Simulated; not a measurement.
## The substitutional impurity I_C in SiC (P6_3mc) at charge +1

Wanted: the geometry of I_C at charge +1 in SiC (P6_3mc), and the states that it brings. We take a cell of 108 host atoms with 1 C taken out and 1 I put in.

Method: plane-wave PAW DFT, r2SCAN; relaxation and single points of a defect supercell at fixed charge in a uniform background.

### Step 1. The structure

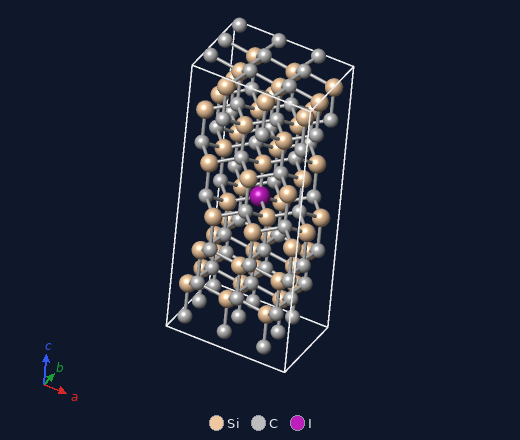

The cell as given, slightly off an axis (silicon light orange, carbon light grey, iodine pink). Bonds to atoms that aren't drawn are left out. Some periodic images of atoms are drawn too.

The cell holds 108 atoms: 54 Si, 53 C and 1 I. Its edges and angles: a = 9.236 Å, b = 9.236 Å, c = 15.108 Å, α = 90.0°, β = 90.0°, γ = 120.0°. It derives from SiC (space group P6_3mc). Nearest the centre at fractional (0.556, 0.444, 0.542): I59 at 0.00 Å, Si89 at 1.89 Å, Si53 at 1.89 Å, Si101 at 1.89 Å, Si51 at 1.89 Å, C23 at 3.08 Å, C47 at 3.08 Å, C11 at 3.08 Å. The cell carries charge +1.

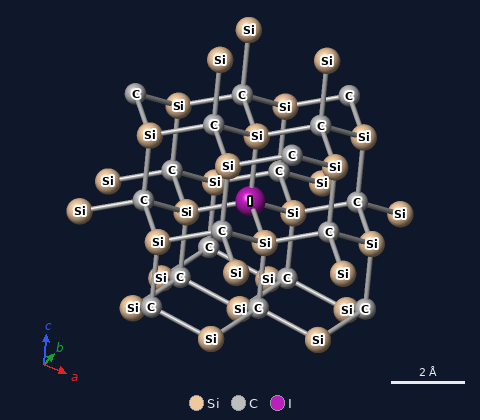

The atoms within 5 Å of the centre.

Screening for the image-charge correction: ε∞ = (7.09, 7.09, 7.35), ε0 = (10.43, 10.43, 10.95), computed on the host (DFPT, PBEsol, on the r2SCAN cell), and a cell off the functional's own equilibrium shifts the ionic part.

The cell's shortest repeat is 9.2 Å.

The run is spin-polarised, with the moment locked to 2 μB.

### Step 2. Relaxing the atoms, r2SCAN

Each atom starts 0.05 Å or so off its site in a random direction: a symmetric start keeps its symmetry, and would miss off-centre moves and Jahn–Teller distortions. Forces are taken at one point at (¼, ¼, ¼). The cell holds 1 electron fewer than the neutral one, with a uniform background that keeps it neutral on the whole. The moment is locked at 2 μB to get this spin state; other moments, where tried, are runs of their own.

qp1_M2.relax/input.yaml

```yaml
crystal:
  lattice:
    - [9.23599493, 0.0, 0.0]
    - [-4.61799746, 7.99860624, 0.0]
    - [0.0, 0.0, 15.1078644]
  atoms:
    - { symbol: Si, position: [0.11111111, 0.22222222, 0.8329854] }
    - { symbol: Si, position: [0.22222222, 0.11111111, 0.3329854] }
    - { symbol: Si, position: [0.22222222, 0.11111111, 0.66650102] }
[... 1 atom line left out ...]
    - { symbol: Si, position: [0.0, 0.0, 0.49972248] }
[... 3 atom lines left out ...]
    - { symbol: C, position: [0.11111111, 0.22222222, 0.70799668] }
[... 1 atom line left out ...]
    - { symbol: C, position: [0.22222222, 0.11111111, 0.54152848] }
[... 2 atom lines left out ...]
    - { symbol: Si, position: [0.22222222, 0.44444444, 0.3329854] }
    - { symbol: Si, position: [0.22222222, 0.44444444, 0.66650102] }
[... 1 atom line left out ...]
    - { symbol: Si, position: [0.0, 0.33333333, 0.49972248] }
[... 5 atom lines left out ...]
    - { symbol: C, position: [0.22222222, 0.44444444, 0.54152848] }
[... 5 atom lines left out ...]
    - { symbol: Si, position: [0.0, 0.66666667, 0.49972248] }
[... 2 atom lines left out ...]
    - { symbol: C, position: [0.0, 0.66666667, 0.37436694] }
[... 4 atom lines left out ...]
    - { symbol: Si, position: [0.44444444, 0.22222222, 0.8329854] }
    - { symbol: Si, position: [0.55555556, 0.11111111, 0.3329854] }
    - { symbol: Si, position: [0.55555556, 0.11111111, 0.66650102] }
[... 1 atom line left out ...]
    - { symbol: Si, position: [0.33333333, 0.0, 0.49972248] }
[... 2 atom lines left out ...]
    - { symbol: C, position: [0.33333333, 0.0, 0.37436694] }
    - { symbol: C, position: [0.44444444, 0.22222222, 0.70799668] }
[... 1 atom line left out ...]
    - { symbol: C, position: [0.55555556, 0.11111111, 0.54152848] }
[... 1 atom line left out ...]
    - { symbol: Si, position: [0.44444444, 0.55555556, 0.8329854] }
    - { symbol: Si, position: [0.55555556, 0.44444444, 0.3329854] }
    - { symbol: Si, position: [0.55555556, 0.44444444, 0.66650102] }
[... 1 atom line left out ...]
    - { symbol: Si, position: [0.33333333, 0.33333333, 0.49972248] }
[... 2 atom lines left out ...]
    - { symbol: C, position: [0.33333333, 0.33333333, 0.37436694] }
    - { symbol: C, position: [0.44444444, 0.55555556, 0.70799668] }
[... 1 atom line left out ...]
    - { symbol: I, position: [0.55555556, 0.44444444, 0.54152848] }
[... 2 atom lines left out ...]
    - { symbol: Si, position: [0.55555556, 0.77777778, 0.3329854] }
    - { symbol: Si, position: [0.55555556, 0.77777778, 0.66650102] }
[... 1 atom line left out ...]
    - { symbol: Si, position: [0.33333333, 0.66666667, 0.49972248] }
[... 2 atom lines left out ...]
    - { symbol: C, position: [0.33333333, 0.66666667, 0.37436694] }
[... 2 atom lines left out ...]
    - { symbol: C, position: [0.55555556, 0.77777778, 0.54152848] }
[... 5 atom lines left out ...]
    - { symbol: Si, position: [0.66666667, 0.0, 0.49972248] }
[... 3 atom lines left out ...]
    - { symbol: C, position: [0.77777778, 0.22222222, 0.70799668] }
[... 3 atom lines left out ...]
    - { symbol: Si, position: [0.77777778, 0.55555556, 0.8329854] }
    - { symbol: Si, position: [0.88888889, 0.44444444, 0.3329854] }
    - { symbol: Si, position: [0.88888889, 0.44444444, 0.66650102] }
[... 1 atom line left out ...]
    - { symbol: Si, position: [0.66666667, 0.33333333, 0.49972248] }
[... 2 atom lines left out ...]
    - { symbol: C, position: [0.66666667, 0.33333333, 0.37436694] }
    - { symbol: C, position: [0.77777778, 0.55555556, 0.70799668] }
[... 1 atom line left out ...]
    - { symbol: C, position: [0.88888889, 0.44444444, 0.54152848] }
[... 2 atom lines left out ...]
    - { symbol: Si, position: [0.88888889, 0.77777778, 0.3329854] }
    - { symbol: Si, position: [0.88888889, 0.77777778, 0.66650102] }
[... 1 atom line left out ...]
    - { symbol: Si, position: [0.66666667, 0.66666667, 0.49972248] }
[... 2 atom lines left out ...]
    - { symbol: C, position: [0.66666667, 0.66666667, 0.37436694] }
    - { symbol: C, position: [0.77777778, 0.88888889, 0.70799668] }
[... 1 atom line left out ...]
    - { symbol: C, position: [0.88888889, 0.77777778, 0.54152848] }
    - { symbol: C, position: [0.77777778, 0.88888889, 0.04152848] }
  host:
    repeats: [3, 3, 1]
    atoms:
      - { symbol: Si, position: [0.33333333, 0.66666667, 0.8329854] }
      - { symbol: Si, position: [0.66666667, 0.33333333, 0.3329854] }
      # ... 10 more atoms of the perfect host
total_charge: 1
basis:
  ecutwfc: 500
  xc_grid: 2
hamiltonian:
  xc: r2scan
  pseudopotentials: { kind: paw, paw: { folder: soft_1 } }
kpoints:
  mp_grid: { grid: [1, 1, 1], shift: [0.25, 0.25, 0.25] }
magnetization:
  spin_polarized: true
  initial_magnetization: 2
  spin_locking: { lock_magnetization: hard }
scf:
  occupations: { method: fixed }
  max_iter: 60
output:
  forces: true
  charged_corrections:
    epsilon: [7.09, 7.09, 7.35]
    static_epsilon: [10.43, 10.43, 10.95]
    defect_position: [0.555556, 0.444444, 0.541528]
relax:
  f_tol: 0.02
  max_steps: 80
  random_displacement: { amplitude: 0.05, seed: 9516 }
checkpoint:
  write: "../qp1_M2.relax.run"
  compress: false
  write_wavefunctions: true
  write_every: 100000
```

Run with:

```bash
> dft run input.yaml --threads 4 --pin off --max-ram 15073MiB --backend cpu --events-out ev --progress --plain --runs-dir out
```

Numbers of over 12 decimals in the logs are rounded to 6 here.

Output:

```text
[... repeated set-up lines and file paths are left out, and long positions are rounded to six places ...]
Warning: This run holds its total moment fixed (magnetization.spin_locking.lock_magnetization: hard) and mixes its density by anderson or broyden (scf.mixing.algorithm, typed or taken by auto). [...]
Engine: dft, x86_64-unknown-linux-gnu
Pseudopotentials: kind: paw
Pseudopotential: Si, paw, valence charge 4, recommended cutoff 500 eV (meta_gga), soft_1/Si.paw
Pseudopotential: C, paw, valence charge 4, recommended cutoff 500 eV (meta_gga), soft_1/C.paw
Pseudopotential: I, paw, valence charge 17, recommended cutoff 500 eV (meta_gga), soft_1/I.paw
Functional definition: r2SCAN
  parameter k0 = 0.174
  parameter k1 = 0.065
  parameter a1 = 4.9479
  exchange = r2scan_x(k0 = k0, k1 = k1, a1 = a1)
  correlation = r2scan_c
Crystal: 108 atoms, lattice volume = 1116.095 Å³
Basis set: ecut = 500 eV, 28399 PW (Γ), exchange–correlation on 144×144×240 points (8 copies of the dense FFT grid, shifted against one another)
Bands: 331, of which v1, the nominal top of the filled ones, is band 222 counted from 1 (221 counted from 0)
Symmetry: 1 space group operations
k-points: 1
Non-local potential: Si, projectors of the file, l = 0: 2, l = 1: 2, l = 2: 1
Non-local potential: C, projectors of the file, l = 0: 2, l = 1: 2, l = 2: 1
Non-local potential: I, projectors of the file, l = 0: 2, l = 1: 2, l = 2: 2, l = 3: 1
PAW form: soft (Blöchl's): semilocal exchange-correlation on the pseudo side does not see the compensation charge
PAW frozen core: Si, regenerated for the run's functional (the file was generated under x = pbe(κ = 0.804, μ = 0.219515), c = pbe(β = 0.066725))
PAW frozen core: C, regenerated for the run's functional (the file was generated under x = pbe(κ = 0.804, μ = 0.219515), c = pbe(β = 0.066725))
PAW frozen core: I, regenerated for the run's functional (the file was generated under x = pbe(κ = 0.804, μ = 0.219515), c = pbe(β = 0.066725))
PAW one-centre angular grid: Si, 302 points (default); XC on 160 Gauss nodes
PAW one-centre angular grid: C, 302 points (default); XC on 219 of its mesh's 2255 points in the sphere
PAW one-centre angular grid: I, 590 points (default); XC on 160 Gauss nodes
Initial density: superposition of atomic densities (chi_scale 0.1, normalization cell, long waves kept (reshape's long-wave potential 0.41 eV rms))
Starting moments: Σ|m| = 2 μB on 108 of 108 sites
Initial wavefunctions: pseudopotential atomic-orbital guess
Functional: x = r2scan, c = r2scan; τ floored in thin density (d = 2e-4 eV/Å³)
SCF iter   1: F=—  HF=-55476.471048 eV  |F-HF|=—  |Δ(HF+E_count)|=         —  Δρ=7.37e-2 (↑7.27e-2 ↓7.37e-2)  dr2=3.47e2  dr2_τ=7.54e0  dr2_m=1.53e-2  M=2.000 μB ∫|m|=2.001 μB  β_m=1.20  ethr=3.10e-3  ⟨swp⟩=5.0  Hψ=2246  notcnv=0  defer=210
preconditioner: auto → Resta (q_TF=auto, 2.340 Å⁻¹)  ε∞=3.8  [insulator: Δε(μ)=0.362 eV  Ē_g=13.787 eV  n_scr=244 (ndim 8)  ℏωp=23.2 eV  f_vac=0.000  ε∞_Penn≈3.8]
spin=Collinear: Resta preconditioning applied to the charge; magnetization (m = ρ↑ − ρ↓) channel mixes plain (no charge-response kernel on spin).
SCF iter   2: F=—  HF=-55410.921447 eV  |F-HF|=—  |Δ(HF+E_count)|=    6.55e1  Δρ=4.26e-2 (↑4.22e-2 ↓4.26e-2)  dr2=1.05e2  dr2_τ=4.13e-1  dr2_m=5.00e-2  M=2.000 μB ∫|m|=2.278 μB  β_m=1.20  ethr=3.10e-3  ⟨swp⟩=5.0  Hψ=1144  notcnv=0  defer=213  κ⁻¹=1.0e0(r=1)
SCF iter   3: F=—  HF=-55391.460940 eV  |F-HF|=—  |Δ(HF+E_count)|=    1.95e1  Δρ=1.73e-2 (↑1.73e-2 ↓1.70e-2)  dr2=1.04e1  dr2_τ=3.80e-2  dr2_m=4.63e-2  M=2.000 μB ∫|m|=2.494 μB  β_m=1.20  ethr=3.10e-3  ⟨swp⟩=6.0  Hψ=1174  notcnv=0  defer=212  κ⁻¹=7.9e-2(r=2)
SCF iter   4: F=—  HF=-55392.286956 eV  |F-HF|=—  |Δ(HF+E_count)|=   8.26e-1  Δρ=1.11e-2 (↑1.10e-2 ↓1.11e-2)  dr2=3.57e0  dr2_τ=1.59e-2  dr2_m=6.73e-3  M=2.000 μB ∫|m|=2.170 μB  β_m=1.20  ethr=2.33e-3  ⟨swp⟩=3.5  Hψ=1030  notcnv=0  defer=214  κ⁻¹=5.3e-3(r=3)
SCF iter   5: F=—  HF=-55392.774689 eV  |F-HF|=—  |Δ(HF+E_count)|=   4.88e-1  Δρ=3.27e-3 (↑3.22e-3 ↓3.27e-3)  dr2=3.49e-1  dr2_τ=2.38e-3  dr2_m=1.64e-2  M=2.000 μB ∫|m|=2.168 μB  β_m=1.20  ethr=8.04e-4  ⟨swp⟩=4.5  Hψ=920  notcnv=0  defer=214  κ⁻¹=1.2e-3(r=4)
SCF iter   6: F=—  HF=-55392.858596 eV  |F-HF|=—  |Δ(HF+E_count)|=   8.39e-2  Δρ=1.46e-3 (↑1.46e-3 ↓1.42e-3)  dr2=9.13e-2  dr2_τ=4.45e-4  dr2_m=4.08e-4  M=2.000 μB ∫|m|=2.130 μB  β_m=1.20  ethr=7.86e-5  ⟨swp⟩=4.0  Hψ=938  notcnv=0  defer=214  κ⁻¹=3.5e-4(r=5)
SCF iter   7: F=—  HF=-55392.865087 eV  |F-HF|=—  |Δ(HF+E_count)|=   6.49e-3  Δρ=5.45e-4 (↑5.34e-4 ↓5.45e-4)  dr2=8.73e-3  dr2_τ=9.62e-5  dr2_m=2.05e-4  M=2.000 μB ∫|m|=2.139 μB  β_m=1.20  ethr=2.06e-5  ⟨swp⟩=5.5  Hψ=921  notcnv=0  defer=214  κ⁻¹=6.4e-5(r=6)
SCF iter   8: F=—  HF=-55392.867342 eV  |F-HF|=—  |Δ(HF+E_count)|=   2.25e-3  Δρ=3.49e-4 (↑3.49e-4 ↓3.41e-4)  dr2=3.05e-3  dr2_τ=2.14e-5  dr2_m=1.31e-5  M=2.000 μB ∫|m|=2.126 μB  β_m=1.20  ethr=1.97e-6  ⟨swp⟩=3.0  Hψ=1107  notcnv=0  defer=214  κ⁻¹=4.1e-6(r=7)
SCF iter   9: F=—  HF=-55392.868246 eV  |F-HF|=—  |Δ(HF+E_count)|=   9.04e-4  Δρ=1.34e-4 (↑1.25e-4 ↓1.34e-4)  dr2=3.90e-4  dr2_τ=3.33e-6  dr2_m=1.06e-5  M=2.000 μB ∫|m|=2.126 μB  β_m=1.20  ethr=6.86e-7  ⟨swp⟩=3.5  Hψ=899  notcnv=0  defer=214  κ⁻¹=1.2e-6(r=8)
[...]
NSCF: frozen V_eff on 1 k-points
the band table was solved once a step of the walk had ended and its energy, with any forces and stress, was formed, with the checks that follow a solve (3476 applications of the Hamiltonian). They found nothing against the state; [...]
iter 1 solved again at ethr=2.40e-12 eV; its pass at ethr=3.10e-3 eV (dr2=1.07e-8 eV) is discarded
SCF iter   1: F=—  HF=-55413.495613 eV  |F-HF|=—  |Δ(HF+E_count)|=         —  Δρ=4.87e-7 (↑4.61e-7 ↓4.87e-7)  dr2=1.06e-8  dr2_τ=3.09e-11  dr2_m=2.29e-10  M=2.000 μB ∫|m|=2.173 μB  β_m=1.20  ethr=2.40e-12  ⟨swp⟩=2.0  Hψ=2271  notcnv=0
SCF iter   2: F=-55413.495613 eV  HF=-55413.495613 eV  |F-HF|=9.31e-10  |Δ(HF+E_count)|=   2.25e-9  Δρ=3.45e-7 (↑3.40e-7 ↓3.45e-7)  dr2=5.68e-9  dr2_τ=1.51e-11  dr2_m=1.71e-11  M=2.000 μB ∫|m|=2.173 μB  ethr=2.39e-12  ⟨swp⟩=2.5  Hψ=1116  notcnv=0
SCF 17 converged in 2 iterations: F = -55413.495613 eV  dr2 = 5.68e-9
NSCF: frozen V_eff on 1 k-points
the band table was solved once a step of the walk had ended and its energy, with any forces and stress, was formed, with the checks that follow a solve (2152 applications of the Hamiltonian). They found nothing against the state; [...]
SCF converged after 2 iterations
Stability not checked: this state was not tested for a lower state beside it, because the mixer in use, unlike msr1, does not test its closes by its own steps (another_mixer; see scf.mixing.algorithm and scf.lower_state_search)
Magnetization: 2.0000 μB (223.0000 up, 221.0000 down)
Absolute magnetization: 2.1780 μB (∫|ρ↑−ρ↓|, with the PAW one-centre terms)
Spin contamination: 0.0111 ħ² per cell (⟨S²⟩ above its minimum at these occupations)
Per-site moments (μB) at R_I (Å): [(0.000941784, 0.774450), (0.00316788, 0.767889), (0.00462629, 0.772702), [... 105 left out ...]
Free energy (F): -55413.495613 eV
Harris-Foulkes:  -55413.495613 eV  (|F-HF|=9.31e-10)
Internal energy: -55413.495613 eV  (E = F + TS)
E sigma→0 (E₀):  -55413.495613 eV
Fermi energy:    11.764921 (↑ 11.764921, ↓ 9.428891) eV
--- Per-component energies (eV) ---
  E_band       = 1111.114748
  E_kinetic    = 7305.135656
  E_local      = -7282.818880  (includes V_loc(G=0)·N_el)
  E_nonlocal   = 2477.131326
  E_hartree    = 2787.489496
  E_xc         = -5536.296594
  E_vxc        = -6422.904159  (∫ρ·V_xc dr)
  E_paw        = -38180.004747  (= ΣΔE_a)
  E_vpaw       = -840.089056  (= ΣTr[D̂ρ^β])
  E_aug_tail   = 0.000145  (compensation charges beyond the density's cutoff)
  E_vtau       = 299.680659  (kinetic-family band-sum trace: ∫τ·v_τ [+ j·A + Jᵃ·Aᵃ] dr)
  E_ewald      = -16978.764704
  E_core_change = -5.367313  (= ΣΔE_core)
  E_smearing   = -0.000000  (= −TS)
  E_closure    = 0.000000  (closes the sum)
  E_deformation_potential = 18.384194  (in the stress; not in F)
  Σ components = -55413.495613   (vs F -55413.495613, Δ=0.00e0)
--- Forces (eV/Å), atoms counted from 1 ---
  atom   1  Si     0.00099432    -0.00005787     0.00045318
  atom   2  Si     0.00071439     0.00213808     0.00462148
  [... 8 atoms left out ...]
  atom  11  C      0.00828699    -0.00014499     0.00035417
  [... 11 atoms left out ...]
  atom  23  C      0.00138772     0.00396960     0.00643108
  [... 23 atoms left out ...]
  atom  47  C     -0.00297556     0.00574495    -0.00175962
  [... 3 atoms left out ...]
  atom  51  Si     0.00753938    -0.00218639     0.00107470
  [... 1 atom left out ...]
  atom  53  Si    -0.00153697    -0.00582957    -0.00642986
  [... 5 atoms left out ...]
  atom  59  I      0.01225882    -0.01231521    -0.00290667
  [... 11 atoms left out ...]
  atom  71  C      0.00390185     0.00571510    -0.00457837
  [... 17 atoms left out ...]
  atom  89  Si    -0.00118639    -0.00049914     0.00232539
  [... 11 atoms left out ...]
  atom 101  Si     0.00986542     0.00103646    -0.00318987
  [... 5 atoms left out ...]
  atom 107  C     -0.00367697    -0.00106108    -0.00310271
  [... 1 atom left out ...]
  max |Σ_I F_I| component: 1.39e-2 eV/Å
--- Charged-cell corrections in eV (Makov–Payne, q = +1.000 e, ε = [10.430, 10.430, 10.950]) ---
  F (periodic)     = -55413.495613  (uncorrected; the corrections below are reported, never added to it)
  E_corr1          = +0.166523  (monopole, q²α_M/2ε̄L, of the cell on which ε is isotropic)
  F Makov-Payne    = -55413.329091  (F + E_corr1; no measured alignment; for a localised charge, not one spread in a band: unchecked)
  no potential alignment in this run, which stands beside a crystal: run the host's input off dft write-host-input, and read the two finished runs by dft place-levels (neither reads a slab, a wire or a sheet, whose cell leaves a vacuum)
--- Band table (eV) ---
  k-point 0 ↑: bands = ["-37.5158", "-37.5045", "-37.4559", "-37.4516", [... 323 left out ...] "18.4146", "18.4540", "18.4922", "18.5058"]
  k-point 0 ↓: bands = ["-37.5075", "-37.4965", "-37.4425", "-37.4385", [... 323 left out ...] "18.4527", "18.4876", "18.5152", "18.5293"]
--- Relaxed structure (16 steps of the walk, 13 accepted, 0 SCFs on fresh bases) ---
  F+E_penalty+E_count = -55413.49561350 eV   max|allowed force component| = 1.650e-2 eV/Å
  atoms:
    - { symbol: Si, position: [0.110997, 0.221635, 0.834185] }
    - { symbol: Si, position: [0.219469, 0.109088, 0.329432] }
    [... 8 atoms left out ...]
    - { symbol: C, position: [0.218998, 0.104333, 0.544211] }
    [... 11 atoms left out ...]
    - { symbol: C, position: [0.217759, 0.447733, 0.543616] }
    [... 23 atoms left out ...]
    - { symbol: C, position: [0.549976, 0.104470, 0.544220] }
    [... 3 atoms left out ...]
    - { symbol: Si, position: [0.555629, 0.444704, 0.699240] }
    [... 1 atom left out ...]
    - { symbol: Si, position: [0.256456, 0.296088, 0.486032] }
    [... 5 atoms left out ...]
    - { symbol: I, position: [0.549081, 0.435081, 0.540575] }
    [... 11 atoms left out ...]
    - { symbol: C, position: [0.554800, 0.782211, 0.542084] }
    [... 17 atoms left out ...]
    - { symbol: Si, position: [0.705360, 0.295319, 0.485335] }
    [... 11 atoms left out ...]
    - { symbol: Si, position: [0.692930, 0.719507, 0.490080] }
    [... 5 atoms left out ...]
    - { symbol: C, position: [0.894081, 0.782188, 0.542640] }
    [... 1 atom left out ...]
```

Wall time 7.9 min (4 threads of Intel Xeon 6975P-C (Granite Rapids), shared host); peak memory 5.5 GiB.

(Part 1 of 2 ends here.)

[Logs are printed without paths, hosts, clocks, repeated set-up lines and the standing remarks that a program may print on its own settings, such as how far it seeks lower states.]

[Hosts, paths, dates, database ids (printed as entryN), source tags and the programs' standing remarks are cut or masked in the printed files.]

[A defect's name tells the site on which it was built; relaxed atoms can leave that site.]

[For some hosts the program warned that the k-mesh of the response run may be too coarse for force constants and the static dielectric constant; such warnings are not shown here.]
